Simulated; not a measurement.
**ZrO2 (P2_1/c): the host for defect calculations**

Before any defect goes in: ZrO2 (P2_1/c) at rest, and how it screens a charge.

Main program and level: unnamed code; plane-wave PAW DFT, PBEsol; relaxation of the host's cell and atoms; PAW set soft_1, in the first sound run; inputs show where later runs differ.

## 1. The starting structure

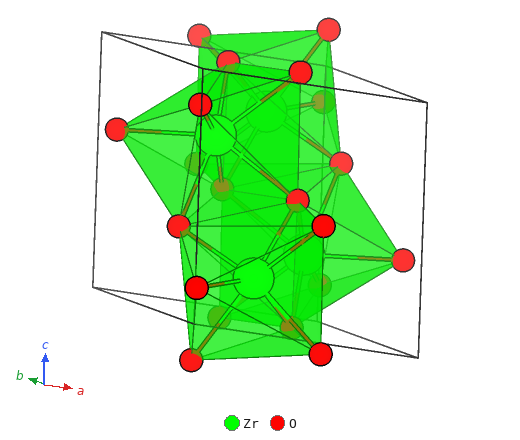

The cell as given, slightly off an axis (zirconium green, oxygen red). Some periodic images of atoms are drawn too.

## 2. Host cell relaxation

Cell and atoms are relaxed together, until forces and stress fall under their thresholds.

The input, cell/input.yaml:

```yaml
crystal:
  lattice:
    - [5.1539878, 0.0, 0.0]
    - [0.0, 5.2281087, 0.0]
    - [-0.873866, 0.0, 5.2575678]
  atoms:
    - { symbol: Zr, position: [0.72369083, 0.95785343, 0.79040241] }
    - { symbol: Zr, position: [0.72369083, 0.54214657, 0.29040241] }
    - { symbol: Zr, position: [0.27630917, 0.45785343, 0.70959759] }
    - { symbol: Zr, position: [0.27630917, 0.04214657, 0.20959759] }
    - { symbol: O, position: [0.0692086, 0.16628806, 0.84382813] }
    - { symbol: O, position: [0.0692086, 0.33371194, 0.34382813] }
    - { symbol: O, position: [0.55069697, 0.25742044, 0.02139567] }
    - { symbol: O, position: [0.44930303, 0.75742044, 0.47860433] }
    - { symbol: O, position: [0.55069697, 0.24257956, 0.52139567] }
    - { symbol: O, position: [0.44930303, 0.74257956, 0.97860433] }
    - { symbol: O, position: [0.9307914, 0.66628806, 0.65617187] }
    - { symbol: O, position: [0.9307914, 0.83371194, 0.15617187] }
basis:
  ecutwfc: 420
  xc_grid: 2
hamiltonian:
  xc: pbesol
  pseudopotentials: { kind: paw, paw: { folder: soft_1 }, xc_functional: pbe }
kpoints:
  mp_grid: { grid: [6, 6, 5] }
scf:
  occupations: { method: fixed }
  max_iter: 100
relax:
  f_tol: 0.005
  max_steps: 60
  cell: {}
output:
  forces: true
  stress: true
checkpoint:
  write: "../cell.run"
  compress: false
  write_wavefunctions: false
  write_every: 100000
```

The run is started by

```
dft run input.yaml --threads 32 --pin off --max-ram 84787MiB --backend cpu --events-out ev --progress --plain --runs-dir out
```

Numbers of over 12 decimals in the logs are rounded to 6 here.

Log:

```text
[... repeated set-up lines and file paths are left out, and long positions are rounded to six places ...]
Engine: dft, aarch64-unknown-linux-gnu
Pseudopotentials: kind: paw
Pseudopotential: Zr, paw, valence charge 12, recommended cutoff 420 eV (normal), soft_1/Zr.paw
Pseudopotential: O, paw, valence charge 6, recommended cutoff 420 eV (normal), soft_1/O.paw
Functional definition: PBEsol
  exchange = pbesol_x
  correlation = pbesol_c
Crystal: 12 atoms, lattice volume = 141.668 Å³
Basis set: ecut = 420 eV, 2769 PW (Γ), exchange–correlation on 72×72×72 points (8 copies of the dense FFT grid, shifted against one another)
Bands: 60, of which v1, the nominal top of the filled ones, is band 48 counted from 1 (47 counted from 0)
Symmetry: 4 space group operations
Space group: P21/c (ITA 14), of the structure as read, at distance tolerance 5.2e-5 Å
k-points: 64 of 180
Non-local potential: Zr, projectors of the file, l = 0: 3, l = 1: 2, l = 2: 2, l = 3: 1
Non-local potential: O, projectors of the file, l = 0: 2, l = 1: 2, l = 2: 1
PAW form: soft (Blöchl's): semilocal exchange-correlation on the pseudo side does not see the compensation charge
PAW frozen core: Zr, regenerated for the run's functional, and the local potential with it (the file was generated under x = pbe(κ = 0.804, μ = 0.219515), c = pbe(β = 0.066725))
PAW frozen core: O, regenerated for the run's functional, and the local potential with it (the file was generated under x = pbe(κ = 0.804, μ = 0.219515), c = pbe(β = 0.066725))
PAW one-centre angular grid: Zr, 590 points (default); XC on 64 Gauss nodes
PAW one-centre angular grid: O, 110 points (default); XC on 64 Gauss nodes
Initial density: superposition of atomic densities (chi_scale 0.1, normalization cell, long waves kept (reshape's long-wave potential 0.02 eV rms))
Initial wavefunctions: pseudopotential atomic-orbital guess
Functional: x = pbesol(κ = 0.804, μ = 0.123457), c = pbesol(β = 0.046)
SCF iter   1: F=—  HF=-21023.573452 eV  |Δ(HF+E_count)|=         —  Δρ=5.12e-2  dr2=3.31e0  Hψ=12670
preconditioner: auto → Resta (q_TF=auto, 2.557 Å⁻¹)  ε∞=4.1  [insulator: Δε(μ)=3.447 eV  Ē_g=16.696 eV  n_scr=34 (ndim 8)  ℏωp=29.3 eV  f_vac=0.000  ε∞_Penn≈4.1]
SCF iter   2: F=—  HF=-21023.316006 eV  |Δ(HF+E_count)|=   2.57e-1  Δρ=3.02e-2  dr2=1.10e0  Hψ=4499
SCF iter   3: F=—  HF=-21023.238275 eV  |Δ(HF+E_count)|=   7.77e-2  Δρ=1.37e-2  dr2=2.74e-1  Hψ=5163
automatic band count: iteration 3 solves 57 bands in place of 60: the levels show a gap, and the empty bands left out lie too high to hold charge; the band table lists the bands solved (type scf.n_extra_bands for more)
[...]
automatic band count: iteration 6 solves 56 bands in place of 57: the levels show a gap, and the empty bands left out lie too high to hold charge; the band table lists the bands solved (type scf.n_extra_bands for more)
[...]
SCF 1 converged in 9 iterations: F = -21023.195216 eV  dr2 = 3.92e-8
  greatest PAW one-centre occupation: 0.996 electrons in one spin orbital (limit 2), on the Zr atom at site 2 (counted from 0), in its partial waves of l = 0
relax step   1: F+E_penalty+E_count = -21023.19521624 eV  Δ(F+E_penalty+E_count) = +0.000e0 eV  max|allowed force component| = 6.885e-2 eV/Å  Δτ_max = 0.0000 Å  P = -3.245 GPa  Ω = 141.668 Å³  (9 SCF iters, dr2 threshold 1.00e-7 eV, accepted)
[... the SCF cycles and remarks between the steps are left out from here to the last step ...]
relax step   2: F+E_penalty+E_count = -21023.22150294 eV  Δ(F+E_penalty+E_count) = -2.629e-2 eV  max|allowed force component| = 4.276e-2 eV/Å  Δτ_max = 0.0075 Å  P = +0.820 GPa  Ω = 139.136 Å³  energy of the carried Pulay correction = +6.635e-3 eV  (7 SCF iters, dr2 threshold 1.20e-6 eV, accepted)
relax step   3: F+E_penalty+E_count = -21023.22199173 eV  Δ(F+E_penalty+E_count) = -4.888e-4 eV  max|allowed force component| = 2.300e-2 eV/Å  Δτ_max = 0.0041 Å  P = +0.045 GPa  Ω = 139.650 Å³  energy of the carried Pulay correction = +5.278e-3 eV  (5 SCF iters, dr2 threshold 1.20e-6 eV, accepted)
relax step   4: F+E_penalty+E_count = -21023.22208264 eV  Δ(F+E_penalty+E_count) = -9.092e-5 eV  max|allowed force component| = 1.424e-2 eV/Å  Δτ_max = 0.0015 Å  P = -0.043 GPa  Ω = 139.687 Å³  energy of the carried Pulay correction = +5.180e-3 eV  (5 SCF iters, dr2 threshold 6.17e-8 eV, accepted)
relax step   5: F+E_penalty+E_count = -21023.22242749 eV  Δ(F+E_penalty+E_count) = -3.448e-4 eV  max|allowed force component| = 7.269e-3 eV/Å  Δτ_max = 0.0068 Å  P = -0.013 GPa  Ω = 139.636 Å³  energy of the carried Pulay correction = +5.315e-3 eV  (5 SCF iters, dr2 threshold 6.07e-8 eV, accepted)
relax step   6: F+E_penalty+E_count = -21023.22257861 eV  Δ(F+E_penalty+E_count) = -1.511e-4 eV  max|allowed force component| = 2.901e-3 eV/Å  Δτ_max = 0.0059 Å  P = +0.007 GPa  Ω = 139.590 Å³  energy of the carried Pulay correction = +5.435e-3 eV  (7 SCF iters, dr2 threshold 3.30e-9 eV, accepted)
relax step   7: F+E_penalty+E_count = -21023.21756268 eV  Δ(F+E_penalty+E_count) = +5.016e-3 eV  max|allowed force component| = 2.878e-3 eV/Å  Δτ_max = 0.0000 Å  P = -0.064 GPa  Ω = 139.590 Å³  stress off target by 9.82e-2 GPa  SCF on the basis re-selected at this cell (its energy is not comparable with the rows above)  (6 SCF iters)
relax step   8: F+E_penalty+E_count = -21023.21772368 eV  Δ(F+E_penalty+E_count) = -1.610e-4 eV  max|allowed force component| = 8.827e-4 eV/Å  Δτ_max = 0.0022 Å  P = -0.003 GPa  Ω = 139.538 Å³  energy of the carried Pulay correction = +1.384e-4 eV  (5 SCF iters, dr2 threshold 2.41e-8 eV, accepted)
iter 1 solved again at ethr=2.64e-8 eV; its pass at ethr=3.10e-3 eV (dr2=2.53e-5 eV) is discarded
SCF iter   1: F=—  HF=-21023.217615 eV  |Δ(HF+E_count)|=         —  Δρ=3.50e-6  dr2=5.24e-9  Hψ=23593
[...]
SCF iter   2: F=—  HF=-21023.217600 eV  |Δ(HF+E_count)|=   1.48e-5  Δρ=2.11e-6  dr2=1.89e-9  Hψ=8168
SCF iter   3: F=—  HF=-21023.217600 eV  |Δ(HF+E_count)|=  6.26e-10  Δρ=9.66e-7  dr2=4.54e-10  Hψ=5474
SCF iter   4: F=-21023.217600 eV  HF=-21023.217600 eV  |Δ(HF+E_count)|=  3.42e-10  Δρ=4.27e-7  dr2=1.17e-10  Hψ=12516
SCF 9 converged in 4 iterations: F = -21023.217600 eV  dr2 = 1.17e-10
relax step   9: F+E_penalty+E_count = -21023.21760048 eV  Δ(F+E_penalty+E_count) = +1.232e-4 eV  max|allowed force component| = 8.783e-4 eV/Å  Δτ_max = 0.0000 Å  P = -0.004 GPa  Ω = 139.538 Å³  stress off target by 9.22e-3 GPa  SCF on the basis re-selected at this cell (its energy is not comparable with the rows above)  (4 SCF iters)
basis re-selected at this cell: Δ(F+E_penalty+E_count) = +1.232e-4 eV, ΔP = -0.001 GPa vs the last step (what re-selecting the basis moved, of the pressure what is left beyond the Pulay correction that the steps carried, after the strain that the cell walked [...]
SCF converged after 4 iterations
Free energy (F): -21023.217600 eV
Harris-Foulkes:  -21023.217600 eV  (|F-HF|=7.28e-11)
Internal energy: -21023.217600 eV  (E = F + TS)
E sigma→0 (E₀):  -21023.217600 eV
Fermi energy:    10.443514 eV
--- Per-component energies (eV) ---
  E_band       = -364.935257
  E_kinetic    = 2618.861194
  E_local      = -4937.112920  (includes V_loc(G=0)·N_el)
  E_nonlocal   = 714.969169
  E_hartree    = 1713.918799
  E_xc         = -1187.478877
  E_vxc        = -1464.820940  (∫ρ·V_xc dr)
  E_paw        = -12892.315588  (= ΣΔE_a)
  E_vpaw       = -724.675367  (= ΣTr[D̂ρ^β])
  E_aug_tail   = 0.006124  (compensation charges beyond the density's cutoff)
  E_ewald      = -7055.010688
  E_core_change = 0.945187  (= ΣΔE_core)
  E_smearing   = -0.000000  (= −TS)
  E_closure    = 0.000000  (closes the sum)
  Σ components = -21023.217600   (vs F -21023.217600, Δ=0.00e0)
--- Forces (eV/Å), atoms counted from 1 ---
  atom   1  Zr    -0.00001619     0.00002240     0.00003174
  atom   2  Zr    -0.00001619    -0.00002240     0.00003174
  atom   3  Zr     0.00001619     0.00002240    -0.00003174
  atom   4  Zr     0.00001619    -0.00002240    -0.00003174
  atom   5  O      0.00087826     0.00052906    -0.00005930
  atom   6  O      0.00087826    -0.00052906    -0.00005930
  [... 6 more lines of this table ...]
  max |Σ_I F_I| component: 1.08e-19 eV/Å
--- Stress (GPa, compression-positive) ---
       -0.004629       0.000000       0.001078
        0.000000       0.002552      -0.000000
        0.001078      -0.000000      -0.008966
  P = ⅓ Tr σ = -0.0037 GPa (-0.037 kbar)
--- Relaxed structure (7 steps of the walk, 7 accepted, 2 SCFs on fresh bases) ---
  F+E_penalty+E_count = -21023.21760048 eV   max|allowed force component| = 8.783e-4 eV/Å   (the final SCF, on the basis selected at the relaxed cell)
  cell:  # Å, volume = 139.5384 Å³
    - [5.127911, 7.896387117218791e-19, -0.00711243]
    - [8.009947207500079e-19, 5.211223, 5.83106576552739e-18]
    - [-0.876700, 5.730038007028475e-18, 5.222937]
  atoms:
    - { symbol: Zr, position: [0.722848, 0.956728, 0.790526] }
    - { symbol: Zr, position: [0.722848, 0.543272, 0.290526] }
    - { symbol: Zr, position: [0.277152, 0.456728, 0.709474] }
    - { symbol: Zr, position: [0.277152, 0.043272, 0.209474] }
    - { symbol: O, position: [0.069978, 0.163527, 0.841349] }
    - { symbol: O, position: [0.069978, 0.336473, 0.341349] }
  [... 6 more lines of this table ...]
```

The job ended after 9.1 s (32 threads of Arm Neoverse V2, shared host; peak memory 1.6 GiB).

The steps of the relaxation:

```
step  energy less that of the first step (eV)  largest force component (eV/Å)  pressure (GPa)  volume (Å³)
   1                                   0.0000                          0.0688           -3.25       141.67
   2                                  -0.0263                          0.0428            0.82       139.14
   3                                  -0.0268                          0.0230            0.04       139.65
   4                                  -0.0269                          0.0142           -0.04       139.69
   5                                  -0.0272                          0.0073           -0.01       139.64
   6                                  -0.0274                          0.0029            0.01       139.59
   7                                  -0.0223                          0.0029           -0.06       139.59
   8                                  -0.0225                          0.0009            0.00       139.54
  9*                                  -0.0224                          0.0009            0.00       139.54
```

Relaxation steps marked * repeat the geometry before them on a plane-wave basis chosen anew for their cell, so energy and pressure can jump there. The log counts 2 steps on a newly chosen plane-wave basis, not all of them marked here; energy and pressure can jump at such steps.

The run keeps the 4 symmetry operations that it works with, so distortions that break them were not tested.

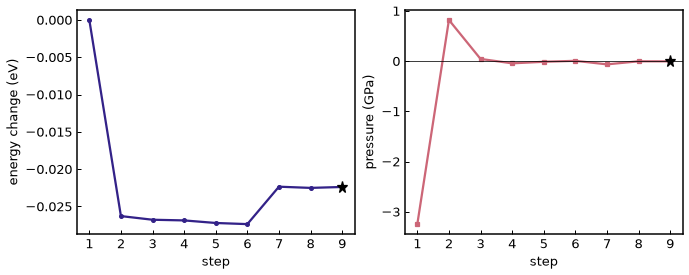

Energy and pressure along the relaxation. Stars mark steps on a basis chosen anew.

```
     cell as run  before  after  change
           a (Å)   5.154  5.128  -0.5 %
           b (Å)   5.228  5.211  -0.3 %
           c (Å)   5.330  5.296  -0.6 %
           β (°)   99.44  99.61  +0.2 %
volume (Å³/atom)   11.81  11.63  -1.5 %
```

The atoms that moved most (Å, as changes of fractional coordinates times the final cell):

```
atom      dx      dy      dz  length
 O12  -0.006   0.014   0.013   0.020
 O11  -0.006  -0.014   0.013   0.020
  O6   0.006   0.014  -0.013   0.020
  O5   0.006  -0.014  -0.013   0.020
 Zr2  -0.004   0.006   0.001   0.007
 Zr1  -0.004  -0.006   0.001   0.007
 Zr4   0.004   0.006  -0.001   0.007
 Zr3   0.004  -0.006  -0.001   0.007
```

Numbers from this step:

| Property | Result |
| --- | --- |
| pressure | -0.003681 GPa |

The relaxation ends with a largest force component of 8.8e-4 eV/Å and a pressure of 0.00 GPa.

## 3. Dielectric tensors of the host

The response to a uniform electric field gives the electronic dielectric tensor.

This step: plane-wave PAW DFPT, PBEsol; dielectric tensors, Born charges and zone-centre modes of the host; PAW set soft_1.

The input, eps/input.yaml:

```yaml
crystal:
  lattice:
    - [5.1279110277, 0.0, -0.0071124332]
    - [0.0, 5.2112233296, 0.0]
    - [-0.8767000182, 0.0, 5.2229367212]
  atoms:
    - { symbol: Zr, position: [0.7228482474, 0.9567280627, 0.7905263111] }
    - { symbol: Zr, position: [0.7228482474, 0.5432719373, 0.2905263111] }
    - { symbol: Zr, position: [0.2771517526, 0.4567280627, 0.7094736889] }
    - { symbol: Zr, position: [0.2771517526, 0.0432719373, 0.2094736889] }
    - { symbol: O, position: [0.0699776041, 0.1635265403, 0.8413487427] }
    - { symbol: O, position: [0.0699776041, 0.3364734597, 0.3413487427] }
    - { symbol: O, position: [0.5513388487, 0.257717972, 0.0204877835] }
    - { symbol: O, position: [0.4486611513, 0.757717972, 0.4795122165] }
    - { symbol: O, position: [0.5513388487, 0.242282028, 0.5204877835] }
    - { symbol: O, position: [0.4486611513, 0.742282028, 0.9795122165] }
    - { symbol: O, position: [0.9300223959, 0.6635265403, 0.6586512573] }
    - { symbol: O, position: [0.9300223959, 0.8364734597, 0.1586512573] }
basis:
  ecutwfc: 420
hamiltonian:
  xc: pbesol
  pseudopotentials: { kind: paw, paw: { folder: soft_1 }, xc_functional: pbe }
kpoints:
  mp_grid: { grid: [5, 5, 5] }
scf:
  occupations: { method: fixed }
  max_iter: 100
phonons:
  method: dfpt
  dielectric: true
  rigid_motions: translations
```

Log:

```text
[...]
Crystal: 12 atoms, lattice volume = 139.538 Å³
Basis set: ecut = 420 eV, 2735 PW (Γ), exchange–correlation on 72×72×72 points (8 copies of the dense FFT grid, shifted against one another)
Bands: 60, of which v1, the nominal top of the filled ones, is band 48 counted from 1 (47 counted from 0)
Symmetry: 4 space group operations
k-points: 63 of 125 (irreducible under 1 space group operation, time reversal used)
[...]
SCF iter   1: F=—  HF=-21023.645739 eV  |Δ(HF+E_count)|=         —  Δρ=5.20e-2  dr2=3.43e0  Hψ=12561
[...]
SCF iter   2: F=—  HF=-21023.354042 eV  |Δ(HF+E_count)|=   2.92e-1  Δρ=3.06e-2  dr2=1.13e0  Hψ=4486
[...]
SCF iter  11: F=-21023.217622 eV  HF=-21023.217622 eV  |Δ(HF+E_count)|=   1.01e-9  Δρ=1.78e-7  dr2=4.66e-11  Hψ=24190
SCF 1 converged in 11 iterations: F = -21023.217622 eV  dr2 = 4.66e-11
[...]
NSCF: frozen V_eff on 9 k-points
DFPT response loops at Γ: preconditioner auto → Resta (q_TF=auto, 2.563 Å⁻¹)  ε∞=4.1 (no band partly filled); β = 1.00, the filter's whole step (`scf.mixing.beta` (0.50) is not read by the response loops at its default; [...]
── the response to a field inside a basis, on 6×6×6 k-points: an SCF that follows is theirs, and a resumed run solves both again ──
Bands: 49, of which v1, the nominal top of the filled ones, is band 48 counted from 1 (47 counted from 0)
k-points: 54 of 216
[...]
Eigensolver: Dense (54 Hₖ)
SCF iter   1: F=—  HF=-21023.002509 eV  |Δ(HF+E_count)|=         —  Δρ=6.39e-4  dr2=1.65e-4
[...]
SCF iter   5: F=-21023.002627 eV  HF=-21023.002627 eV  |Δ(HF+E_count)|=   3.69e-7  Δρ=4.63e-6  dr2=3.06e-8
SCF 1 converged in 5 iterations: F = -21023.002627 eV  dr2 = 3.06e-8
[...]
SCF converged after 11 iterations
[...]
296.27      1             2.9674
        307.35      1             0.0000
        308.48      1            71.9672
        312.73      1             0.0000
        324.38      1             0.0000
        337.52      1             0.0000
        340.78      1            30.3558
        348.62      1            55.2014
        375.43      1             0.0000
        377.33      1             0.0000
        390.24      1            52.0728
        404.15      1            30.2886
        458.99      1             0.0000
        467.57      1            18.4960
        475.21      1            30.8654
        479.77      1             0.0000
        525.21      1             0.0000
        536.05      1             0.0000
        560.89      1            14.4301
        591.76      1             0.0000
        617.77      1             0.0000
        625.98      1             0.1252
        703.25      1            18.1508
        736.11      1             0.0000
  optical modes at Γ + LO–TO along q̂ = [1.0000, 0.0000, 0.0000]:
      ω (cm⁻¹)  modes    IR ((D/Å)²/amu)
        106.77      1             0.0000
        167.86      1             0.0000
        174.00      1             0.0000
        175.19      1             0.0654
        183.06      1             0.0000
        219.49      1             0.0000
        233.70      1             6.0826
        238.28      1             0.0081
        249.09      1            19.3778
        296.80      1             0.4778
        307.35      1             0.0000
        312.73      1             0.0000
        324.38      1             0.0000
        337.52      1             0.0000
        340.78      1            30.3558
        348.40      1            50.7283
[...]
optical modes at Γ + LO–TO along q̂ = [0.0000, 1.0000, 0.0000]:
      ω (cm⁻¹)  modes    IR ((D/Å)²/amu)
[...]
optical modes at Γ + LO–TO along q̂ = [0.0000, 0.0000, 1.0000]:
      ω (cm⁻¹)  modes    IR ((D/Å)²/amu)
[...]
467.57      1            18.4960
        471.47      1            29.4440
        479.77      1             0.0000
        525.21      1             0.0000
        536.05      1             0.0000
        560.89      1            14.4301
        591.76      1             0.0000
        617.77      1             0.0000
        625.98      1             0.1252
        654.51      1            90.1963
        706.79      1            24.6425
        736.11      1             0.0000
```

The job ended after 45 s (32 threads; peak memory 3 GiB; 19 min of CPU time).

The column dr2 measures how far the density is from self-consistency, as an energy; F and HF (Harris–Foulkes) agree once it is small.

Electronic dielectric tensor:

```
5.40 0.00 0.17
0.00 5.46 0.00
0.17 0.00 5.07
```

Static dielectric tensor:

```
23.33  0.00  1.23
 0.00 21.49  0.00
 1.23  0.00 17.10
```

The principal values of the electronic dielectric tensor are 5.00, 5.46 and 5.47. The principal values of the static dielectric tensor are 16.87, 21.49 and 23.57.

[end of part 1 of 2]

[Logs are printed without paths, hosts, clocks, repeated set-up lines and the standing remarks that a program may print on its own settings, such as how far it seeks lower states.]

[Hosts, paths, dates, database ids (printed as entryN), source tags and the programs' standing remarks are cut or masked in the printed files.]

[Runs of the host that timed out are not shown.]

[For some hosts the program warned that the k-mesh of the response run may be too coarse for force constants and the static dielectric constant; such warnings are not always shown.]
